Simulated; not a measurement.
# Zone-centre vibrations of CsH

CsH (space group Fm3̄m, No. 225); a = 6.094 Å. The modes were computed with LDA by linear response (a plane-wave cutoff of 1007 eV and 6 × 6 × 6 k-points). Each line is drawn with a width of 10 cm⁻¹, chosen for the plot; the lines are those of transverse modes, and the longitudinal ones of polar modes lie higher.

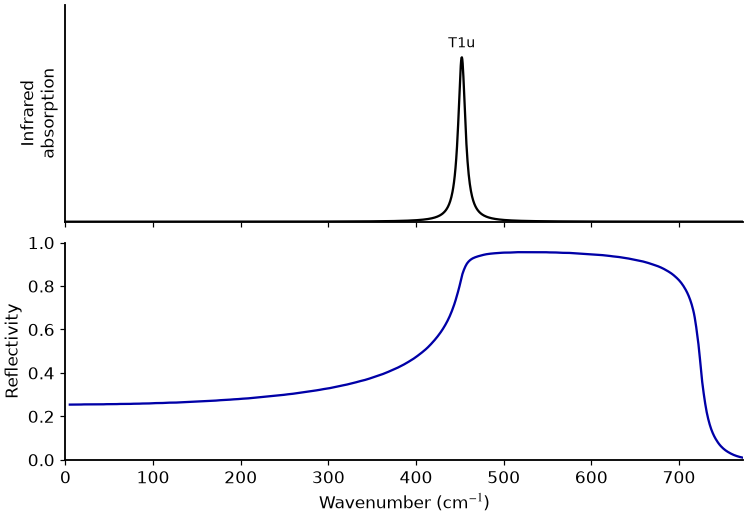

With two atoms in the primitive cell there are 3 optical modes. The two transverse ones lie at 452.2 cm⁻¹; the longitudinal one is lifted by its electric field. No mode appears in both spectra, as must be in a crystal with inversion symmetry. The vibrations raise the dielectric constant from 3.60 (electrons alone) to 9.21. By the Lyddane–Sachs–Teller relation the longitudinal partner of the single infrared mode then lies at 724 cm⁻¹. More than 80 % of the light is reflected from about 450 to 705 cm⁻¹: the reststrahlen band. The reflectivity treats each mode as an oscillator whose damping is assumed to be 2 % of its frequency.

Run time: 1.7 min on 2 threads of Intel Xeon Platinum 8488C (Sapphire Rapids), shared host (DFPT phonons and Raman tensors, LDA, CsH, 2 atoms, k-mesh 6×6×6, cutoff 1006.8 eV).
